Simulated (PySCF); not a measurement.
**2-Pentene, (Z)- (C₅H₁₀): electronic excitations at several levels of theory**

Aim: compute the electronic excitations of 2-Pentene, (Z)- (C₅H₁₀) (`C/C=C\CC`) at several levels, and see how far they spread and what each costs.

The runs use PySCF 2.14.0, with density-fitted response routines of our own; the level of theory stands in each step. All values are computed, except where a source is named. Atoms count from 0, in the outputs and in this text.

**What was measured.**

NIST CCCBDB Release 22 (SRD 101), experimental dipoles reports, for the gas: dipole moment 0.283 D.

The runs below are set against these values where they give the same quantity.

## Step 1: The molecule as given

15 atoms, charge 0, multiplicity 1; geometry from: MMFF94s. The atoms were then displaced at random by about 0.03 Å, so the start is not that level's minimum.

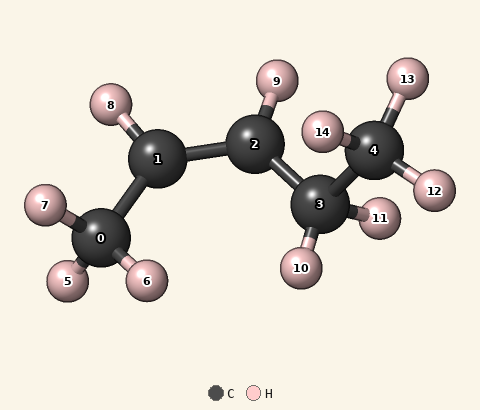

The starting geometry (carbon dark grey, hydrogen pink), atoms numbered.

## Step 2: Optimising the geometry at PBE0-D3(BJ)/def2-SVP

What the job is given:

```
{"job": {"xc": "PBE0", "basis": "def2-SVP", "d3": "d3bj", "grid": 1, "shake": 0.03, "kind": "geom"}, "charge": 0, "multiplicity": 1}
C      2.118290     0.367910    -0.412580
C      1.302160    -0.067040     0.768590
C     -0.003430    -0.514840     0.807520
C     -0.816610    -0.652900    -0.310160
C     -2.067340     0.316980    -0.215740
H      2.896210    -0.196180    -0.642470
H      1.467530     0.494940    -1.322690
H      2.488820     1.466160    -0.241830
H      1.882980    -0.010070     1.761780
H     -0.327030    -0.828900     1.837440
H     -0.460520    -0.555930    -1.248150
H     -1.303160    -1.675760    -0.253590
H     -2.855880     0.222730    -1.031590
H     -2.650680     0.221700     0.780860
H     -1.704100     1.335070    -0.233380
```

The run is started by

```
$ OMP_NUM_THREADS=1 python probes_run.py task.json out
```

One launch serves the whole session: the jobs run in the order shown.

Log:

```text
step   0  E = -196.11319841  max force = 0.134566
step   1  E = -196.15002814  max force = 0.031712
step   2  E = -196.15409123  max force = 0.012759
step   3  E = -196.15555133  max force = 0.005654
step   4  E = -196.15610925  max force = 0.002532
step   5  E = -196.15609190  max force = 0.004990
step   6  E = -196.15620668  max force = 0.000581
step   7  E = -196.15621487  max force = 0.000204
optimisation converged
```

Wall time 37 s (1 thread of Arm Neoverse V1, shared host); peak memory 0.49 GiB.

The steps of the relaxation:

```
step  energy from step 0 (eV)  largest force component (eV/Å)
   0                   0.0000                          6.9197
   1                  -1.0022                          1.6307
   2                  -1.1128                          0.6561
   3                  -1.1525                          0.2907
   4                  -1.1677                          0.1302
   5                  -1.1672                          0.2566
   6                  -1.1703                          0.0299
   7                  -1.1705                          0.0105
```

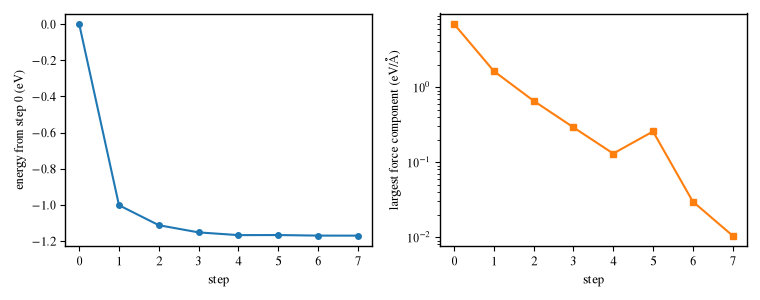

Energy and largest force along the relaxation.

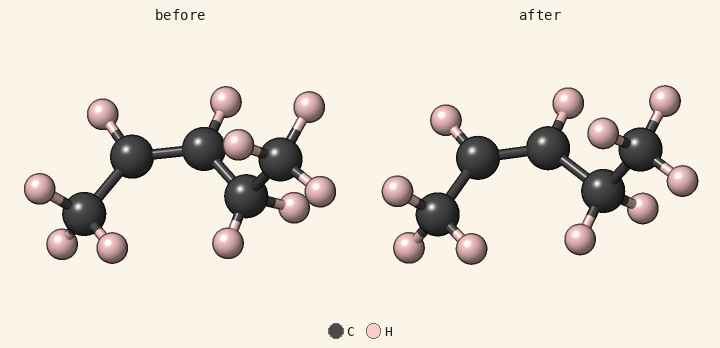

The geometry before (left) and after (right).

Close pairs (by a distance rule), those that changed most:

```
  bond  before (Å)  after (Å)  change (Å)
 C0–H5       0.988      1.103      +0.115
 C2–C3       1.389      1.498      +0.109
C3–H10       1.008      1.101      +0.093
 C0–H7       1.172      1.103      -0.069
 C3–C4       1.586      1.527      -0.059
C4–H13       1.159      1.102      -0.057
 C1–H8       1.152      1.097      -0.055
 C1–C2       1.381      1.339      -0.042
```

The final coordinates are the input of the step that follows.

```
                         at the end point                 value
  point group (found at 0.08 Å tolerance)                    C1
rotational constants (GHz, main isotopes)  10.616, 2.642, 2.404
                        dipole moment (D)                  0.26
```

## Step 3: TDDFT and polarisability: PBE0/aug-cc-pVDZ

What the job is given:

```
{"job": {"kind": "uv", "xc": "PBE0", "basis": "aug-cc-pVDZ"}, "charge": 0, "multiplicity": 1}
C      1.983150     0.606588    -0.591030
C      1.380116     0.067809     0.665070
C      0.177173    -0.501224     0.814969
C     -0.872601    -0.714666    -0.231774
C     -2.123768     0.126305     0.010656
H      2.898391     0.051845    -0.858658
H      1.298917     0.558491    -1.449377
H      2.286174     1.658640    -0.460053
H      2.009155     0.150231     1.560032
H     -0.097468    -0.834635     1.824040
H     -0.470822    -0.503651    -1.234796
H     -1.154875    -1.782727    -0.236646
H     -2.899721    -0.081401    -0.742208
H     -2.557339    -0.079004     1.002508
H     -1.889245     1.201267    -0.028731
```

With the program's defaults for keys left out, this is: TDDFT PBE0/aug-cc-pVDZ, vertical, gas phase, core orbitals frozen in the response.

Log:

```text
coarse grid: 11632 points
cycle   1  E = -196.2564661916  dE =  2.839e-01  |g| = 3.769e-01  |ddm| = 1.068e+01
cycle   2  E = -196.2493501955  dE =  7.116e-03  |g| = 4.178e-01  |ddm| = 2.605e+00
cycle   3  E = -196.2978858032  dE = -4.854e-02  |g| = 2.977e-02  |ddm| = 1.171e+00
cycle   4  E = -196.2979919165  dE = -1.061e-04  |g| = 2.236e-02  |ddm| = 1.044e-01
cycle   5  E = -196.2981121881  dE = -1.203e-04  |g| = 6.893e-03  |ddm| = 5.529e-02
cycle   6  E = -196.2981243168  dE = -1.213e-05  |g| = 1.134e-03  |ddm| = 1.664e-02
cycle   7  E = -196.2981246274  dE = -3.106e-07  |g| = 1.653e-04  |ddm| = 3.409e-03
final grid: 109760 points
cycle   8  E = -196.3051846933  dE = -2.800e-05  |g| = 7.760e-03  |ddm| = 2.631e-01
cycle   9  E = -196.3051802908  dE =  4.403e-06  |g| = 8.787e-03  |ddm| = 5.354e-02
cycle  10  E = -196.3052014015  dE = -2.111e-05  |g| = 4.803e-04  |ddm| = 2.512e-02
cycle  11  E = -196.3052014475  dE = -4.609e-08  |g| = 2.556e-04  |ddm| = 1.582e-03
cycle  12  E = -196.3052014639  dE = -1.635e-08  |g| = 5.766e-05  |ddm| = 6.056e-04
cycle  13  E = -196.3052014647  dE = -8.548e-10  |g| = 1.338e-05  |ddm| = 1.824e-04
converged SCF energy = -196.3052014647

Static polarisability (au): isotropic 66.449, principal 54.643 60.313 84.392

Singlet excitations
state   eV       nm        f      main configurations
  1   5.8670    211.3   0.01493   H->L 0.88, H->L+1 0.08
  2   6.3061    196.6   0.02212   H->L+2 0.71, H->L+1 0.18
  3   6.4159    193.2   0.05537   H->L+1 0.65, H->L+2 0.25
  4   6.5895    188.2   0.02258   H->L+3 0.93
  5   7.0548    175.7   0.15399   H->L+4 0.47, H->L+5 0.42
  6   7.1767    172.8   0.00717   H->L+6 0.90
  7   7.2529    170.9   0.09928   H->L+7 0.58, H->L+5 0.24, H->L+4 0.13
  8   7.3377    169.0   0.14291   H->L+7 0.38, H->L+4 0.24, H->L+5 0.22
  9   7.5025    165.3   0.04355   H->L+8 0.87
 10   7.6903    161.2   0.01002   H->L+9 0.83, H->L+10 0.11

Triplet excitations (Tamm-Dancoff, eV): 4.2942 5.7907 6.2714 6.4194
```

Wall time 25 s (1 thread of Arm Neoverse V1, shared host); peak memory 0.81 GiB.

The orbitals next to the gap, with their largest atomic shares:

```
orbital      eV                        atoms
 HOMO−3  -10.28    C0 31 %, C2 17 %, C1 13 %
 HOMO−2   -9.44    C3 28 %, C4 25 %, H11 9 %
 HOMO−1   -9.00    C2 19 %, C3 19 %, C1 15 %
   HOMO   -6.89     C2 35 %, C1 35 %, C0 8 %
   LUMO   -0.04  H12 11 %, H7 11 %, H11 10 %
 LUMO+1    0.29   H5 16 %, H12 15 %, H8 14 %
 LUMO+2    0.41     H9 19 %, H6 11 %, C2 9 %
```

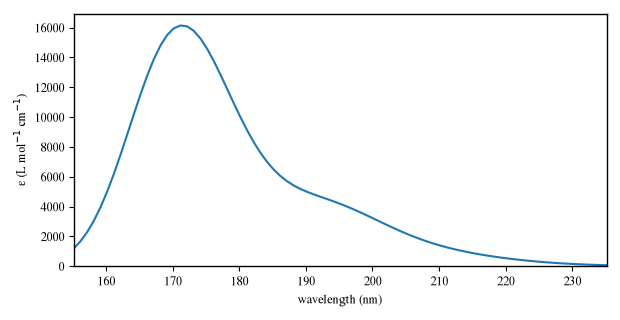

Absorption spectrum: each of the 10 states is a Gaussian band of 0.4 eV half-width at 1/e. Beyond the last state computed it falls off for lack of states.

Further results of this job:

```
           property  computed  measured
  dipole moment (D)      0.30      0.28
polarisability (Å³)      9.85         –
 HOMO–LUMO gap (eV)      6.84         –
      −ε(HOMO) (eV)      6.89         –
```

Measured: gas; NIST CCCBDB Release 22 (SRD 101), experimental dipoles.

## Step 4: TDDFT and polarisability: PBE0/def2-TZVPD

Same as in step 3 but for these lines:

```diff
@@ -1,2 +1,2 @@
-{"job": {"kind": "uv", "xc": "PBE0", "basis": "aug-cc-pVDZ"}, "charge": 0, "multiplicity": 1}
+{"job": {"kind": "uv", "xc": "PBE0", "basis": "def2-TZVPD"}, "charge": 0, "multiplicity": 1}
 C      1.983150     0.606588    -0.591030
```

Method: TDDFT PBE0/def2-TZVPD, vertical, gas phase, core orbitals frozen in the response.

Log:

```text
coarse grid: 11632 points
cycle   1  E = -196.3236404343  dE =  2.510e-01  |g| = 4.026e-01  |ddm| = 4.431e+00
cycle   2  E = -196.3148911327  dE =  8.749e-03  |g| = 4.485e-01  |ddm| = 1.410e+00
cycle   3  E = -196.3684139710  dE = -5.352e-02  |g| = 3.214e-02  |ddm| = 7.384e-01
cycle   4  E = -196.3685131918  dE = -9.922e-05  |g| = 2.522e-02  |ddm| = 7.995e-02
cycle   5  E = -196.3686597000  dE = -1.465e-04  |g| = 8.031e-03  |ddm| = 3.164e-02
cycle   6  E = -196.3686755455  dE = -1.585e-05  |g| = 1.248e-03  |ddm| = 1.288e-02
cycle   7  E = -196.3686758923  dE = -3.468e-07  |g| = 2.982e-04  |ddm| = 2.096e-03
final grid: 109760 points
cycle   8  E = -196.3553489570  dE = -6.235e-05  |g| = 7.450e-03  |ddm| = 3.349e-01
cycle   9  E = -196.3553452952  dE =  3.662e-06  |g| = 8.262e-03  |ddm| = 2.715e-02
cycle  10  E = -196.3553629339  dE = -1.764e-05  |g| = 4.987e-04  |ddm| = 1.241e-02
cycle  11  E = -196.3553629683  dE = -3.435e-08  |g| = 3.448e-04  |ddm| = 1.173e-03
cycle  12  E = -196.3553629971  dE = -2.880e-08  |g| = 8.305e-05  |ddm| = 4.515e-04
cycle  13  E = -196.3553629988  dE = -1.693e-09  |g| = 1.552e-05  |ddm| = 1.601e-04
cycle  14  E = -196.3553629988  dE = -5.485e-11  |g| = 3.489e-06  |ddm| = 3.177e-05
converged SCF energy = -196.3553629988

Static polarisability (au): isotropic 66.171, principal 54.302 60.137 84.076

Singlet excitations
state   eV       nm        f      main configurations
  1   6.1936    200.2   0.02074   H->L 0.67, H->L+1 0.29
  2   6.6775    185.7   0.06769   H->L+2 0.57, H->L 0.16, H->L+1 0.13
  3   6.8201    181.8   0.12865   H->L+2 0.40, H->L+1 0.34, H->L+3 0.16
  4   7.1371    173.7   0.07996   H->L+4 0.56, H->L+3 0.31
  5   7.3614    168.4   0.21052   H->L+4 0.42, H->L+3 0.32, H->L+1 0.14
  6   7.7730    159.5   0.04449   H->L+5 0.87
  7   7.8454    158.0   0.00576   H-1->L 0.50, H-1->L+1 0.36
  8   8.2220    150.8   0.03536   H->L+6 0.85
  9   8.2494    150.3   0.01468   H->L+8 0.81, H->L+7 0.08
 10   8.3277    148.9   0.01785   H->L+7 0.78

Triplet excitations (Tamm-Dancoff, eV): 4.2851 6.0898 6.6369 6.8581
```

Wall time 43 s (1 thread of Arm Neoverse V1, shared host); peak memory 0.96 GiB.

This run: HOMO -6.90 eV, LUMO 0.32 eV; lowest singlet 6.19 eV.

## Step 5: Ultraviolet spectrum: PBE0/6-31+G*

Same as in step 4 but for these lines:

```diff
@@ -1,2 +1,2 @@
-{"job": {"kind": "uv", "xc": "PBE0", "basis": "def2-TZVPD"}, "charge": 0, "multiplicity": 1}
+{"job": {"kind": "uv", "xc": "PBE0", "basis": "6-31+G*"}, "charge": 0, "multiplicity": 1}
 C      1.983150     0.606588    -0.591030
```

Method: TDDFT PBE0/6-31+G*, vertical, gas phase, core orbitals frozen in the response.

Log:

```text
coarse grid: 11632 points
cycle   1  E = -196.2891231302  dE =  2.712e-01  |g| = 3.882e-01  |ddm| = 3.490e+00
cycle   2  E = -196.2832507552  dE =  5.872e-03  |g| = 4.212e-01  |ddm| = 1.499e+00
cycle   3  E = -196.3326494653  dE = -4.940e-02  |g| = 2.612e-02  |ddm| = 1.003e+00
cycle   4  E = -196.3326985725  dE = -4.911e-05  |g| = 2.208e-02  |ddm| = 8.114e-02
cycle   5  E = -196.3328199583  dE = -1.214e-04  |g| = 5.458e-03  |ddm| = 3.367e-02
cycle   6  E = -196.3328274296  dE = -7.471e-06  |g| = 9.715e-04  |ddm| = 1.274e-02
final grid: 109760 points
cycle   7  E = -196.2874055405  dE = -2.164e-05  |g| = 7.777e-03  |ddm| = 1.067e-01
cycle   8  E = -196.2874019669  dE =  3.574e-06  |g| = 8.713e-03  |ddm| = 2.759e-02
cycle   9  E = -196.2874226477  dE = -2.068e-05  |g| = 2.540e-04  |ddm| = 1.657e-02
cycle  10  E = -196.2874226623  dE = -1.461e-08  |g| = 9.197e-05  |ddm| = 9.131e-04
cycle  11  E = -196.2874226640  dE = -1.699e-09  |g| = 4.529e-05  |ddm| = 1.979e-04
cycle  12  E = -196.2874226645  dE = -4.842e-10  |g| = 1.543e-05  |ddm| = 1.010e-04
converged SCF energy = -196.2874226645

Static polarisability (au): isotropic 60.956, principal 49.290 54.668 78.909

Singlet excitations
state   eV       nm        f      main configurations
  1   6.2292    199.0   0.02268   H->L 0.56, H->L+1 0.39
  2   6.6515    186.4   0.06861   H->L+2 0.54, H->L 0.25, H->L+1 0.11
  3   6.8286    181.6   0.11012   H->L+2 0.40, H->L+1 0.30, H->L+3 0.18
  4   7.1268    174.0   0.07378   H->L+4 0.56, H->L+3 0.28
  5   7.3573    168.5   0.16070   H->L+4 0.36, H->L+3 0.24, H->L+5 0.19
  6   7.5927    163.3   0.08004   H->L+5 0.70, H->L+3 0.12, H->L+6 0.12
  7   7.7895    159.2   0.04882   H->L+6 0.77
  8   7.9457    156.0   0.01742   H->L+7 0.84
  9   7.9544    155.9   0.00369   H-1->L 0.53, H-1->L+1 0.22
 10   8.0561    153.9   0.02534   H->L+8 0.80

Triplet excitations (Tamm-Dancoff, eV): 4.2957 6.1250 6.6269 6.8520
```

Wall time 11 s (1 thread of Arm Neoverse V1, shared host); peak memory 0.58 GiB.

This run: HOMO -6.85 eV, LUMO 0.40 eV; lowest singlet 6.23 eV.

## Step 6: Side by side: electronic excitations

Excitations and ground-state properties, with basis size and wall time:

```
             run  lowest singlet (eV)  brightest (eV)      f  gap (eV)  α (Å³)  μ (D)  functions  time
PBE0/aug-cc-pVDZ                 5.87            7.05  0.154      6.84    9.85   0.30        205  25 s
 PBE0/def2-TZVPD                 6.19            7.36  0.211      7.23    9.81   0.30        275  43 s
    PBE0/6-31+G*                 6.23            7.36  0.161      7.25    9.03   0.27        110  11 s
```

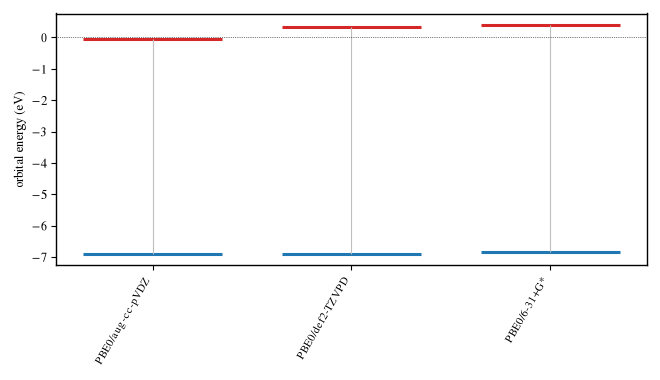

HOMO (blue) and LUMO (red) run by run.

Measured dipole: 0.28 D (gas; NIST CCCBDB Release 22 (SRD 101), experimental dipoles).

## Step 7: What came out

| quantity | value |
| --- | --- |
| point group | C1 |
| rotational constants (main isotopes) | 10.62, 2.64, 2.40 GHz |
| lowest singlet (PBE0/aug-cc-pVDZ) | 5.87 eV (211 nm), f = 0.015 |
| brightest single state of those computed | state 5, 7.05 eV, f = 0.154 |
| lowest triplet | 4.29 eV |
| range of the lowest singlet | 5.87 to 6.23 eV |

In words: Single values in the summary come from the first run of each kind that ended normally (PBE0/aug-cc-pVDZ), which need not be the best level. The start was shaken at random, so part of the energy gained undoes that. Relaxing lowered the energy by 1.171 eV in 7 steps; the close pair that moved most is C0–H5, from 0.988 to 1.103 Å. No frequency check was run at this level, so the end point may be a saddle. The first singlet state (HOMO→LUMO 0.88, HOMO→LUMO+1 0.08) lies at 5.87 eV and is weak; of the 10 states computed, the strongest absorption comes from state 5 at 7.05 eV. The lowest triplet lies 1.57 eV below the lowest singlet (triplets in Tamm-Dancoff, singlets in full TDDFT). States above −ε(HOMO) lie where TDDFT describes them poorly and they hang on the basis; the brightest is among them. The dipole moment, 0.30 D, compares with 0.28 D measured (one conformer here). The lowest singlet runs from 5.87 eV (PBE0/aug-cc-pVDZ) to 6.23 eV (PBE0/6-31+G*), while the orbital gap spans 6.84 to 7.25 eV. The lowest state need not be the same one in every run.
